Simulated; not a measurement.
**CH3B (triplet): inputs that go wrong at a displaced geometry (v2)**

2 inputs are run for CH3B (triplet) as typed; the log has to tell whether the result can be used and what must change.

Method: the settings change from run to run; program: unnamed code, Gaussian basis.

20 further runs of the same task are left out: 7 that didn't finish, 13 set aside as unsound or not needed.

### Step 1. The system

The geometry is a PBE0/def2-TZVP stationary point (not a proven minimum) with its atoms shifted at random (size 0.100 Å).

5 atoms, charge 0, spin multiplicity 3.

Atoms are counted from 1 here; the program's logs count them from 0.

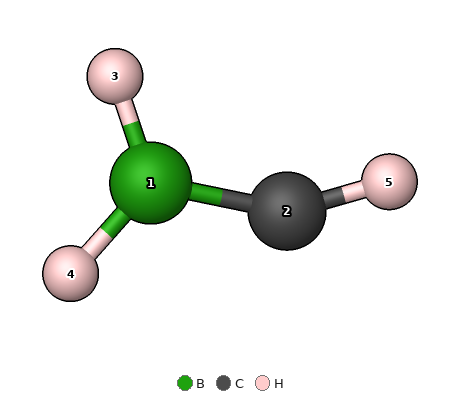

The geometry (boron green, carbon dark grey, hydrogen pink); atoms are numbered from 1 in the order of the file.

### Step 2. Try 1

File in.yaml:

```yaml
crystal:
  periodic: [false, false, false]
  atoms:
    - {symbol: B, position_ang: [0.084481, 0.054338, 0.736588]}
    - {symbol: C, position_ang: [-0.080393, -0.089129, -0.740590]}
    - {symbol: H, position_ang: [-0.003773, 1.128830, 1.227613]}
    - {symbol: H, position_ang: [0.079336, -0.984025, 1.473584]}
    - {symbol: H, position_ang: [-0.023723, 0.334437, -1.776787]}
basis:
  gaussian: {orbitals: cc-pVDZ}
magnetization: {spin_polarized: false, initial_magnetization: 2}
correlation: {method: fic_mrcisd_q, electrons: valence, active_space: {window: {electrons: 4, orbitals: 4}, states: [{multiplicity: 3, weights: [-1, 1]}]}}
```

The run is started by

```console
> dft run in.yaml --threads 1 --pin off --events-out ev --progress --plain --max-ram 2393MiB
```

The program printed:

```text
Error: set 0 asks for 2 states and needs as many positive weights; it has [-1.0, 1.0]
```

Wall time 0.03 s (1 thread of Arm Neoverse V1, shared host).

**Diagnosis.** The run was refused. The list of states asked for (weights, spin or count) can't be met. Fix: mend what the message names.

### Step 3. Try 2

File in.yaml:

```yaml
crystal:
  periodic: [false, false, false]
  atoms:
    - {symbol: B, position_ang: [-0.030393, -0.039129, -0.690590]}
    - {symbol: C, position_ang: [-0.080393, -0.089129, -0.740590]}
    - {symbol: H, position_ang: [-0.003773, 1.128830, 1.227613]}
    - {symbol: H, position_ang: [0.079336, -0.984025, 1.473584]}
    - {symbol: H, position_ang: [-0.023723, 0.334437, -1.776787]}
basis:
  gaussian: {orbitals: "6-31G*"}
magnetization: {spin_polarized: false, initial_magnetization: 2}
hamiltonian: {pseudopotentials: {relativity: scalar}}
correlation: {active_space: {ras: {orbitals: [4, 2, 28], electrons: 10, max_holes: 2, max_particles: 2}, fixed_orbitals: true}}
output: {forces: true}
```

Same command.

The program printed, shortened:

```text
Functional definition: HF
  name "HF"
  cite "Fock, Z. Phys. 61, 126 (1930) doi:10.1007/BF01340294"
  parent pbe
[...]
379 factors; integrals over basis functions are off by at most 3.9e-4 eV
[...]
a density is far from that of the atoms, so the factors are made again for it
431 factors; integrals over basis functions are off by at most 6.2e-5 eV
[...]
mean field 1587.03238146 eV, 58.3223642895 hartree, gradient 7.0e-7 eV, S^2 2.000000; 3 other end points of the search recorded, 0 dependent functions left out
reference 1587.03238146 eV, 58.3223642895 hartree; 8, 6 occupied and 28, 30 virtual orbitals, 431 factors
state 1584.30522915 eV, 58.2221432907 hartree
[...]
Total energy: 1584.30522915 eV, 58.2221432907 hartree
Relativity: scalar
Atom 0 at    -0.030393    -0.039129    -0.690590 Å, force 30359.270627 30391.976427 30418.359337 eV/Å
Atom 1 at    -0.080393    -0.089129    -0.740590 Å, force -30362.116018 -30397.286147 -30402.421624 eV/Å
Atom 2 at    -0.003773     1.128830     1.227613 Å, force     1.357259    -0.566302    -2.151723 eV/Å
Atom 3 at     0.079336    -0.984025     1.473584 Å, force     0.265359     0.083926    -0.159519 eV/Å
Atom 4 at    -0.023723     0.334437    -1.776787 Å, force     1.222774     5.792096   -13.626472 eV/Å
Dipole moment:    -0.084251    -0.475409    -0.939031 e Å
```

Run time: 2.4 s. Hardware: 1 thread of Arm Neoverse V1, shared host.

**Diagnosis.** The run converged, which proves nothing about the input. One atom lies on top of another. The shortest distance is 0.09 Å, against 1.12 Å in the geometry of step 1. Its energy belongs to another geometry. Fix: restore its position.

### Step 4. Summary

```tsv
try	level	ended	cause	time
1	MRCISD+Q(4,4)/cc-pVDZ	refused	the list of states asked for (weights, spin or count) can't be met	0.03 s
2	CISD/6-31G*	converged	one atom lies on top of another	2.4 s
```

1 refused, 1 converged. The input that converges on a wrong geometry or spin is the dangerous one: no error points at it, so geometry and ⟨S²⟩ have to be checked.
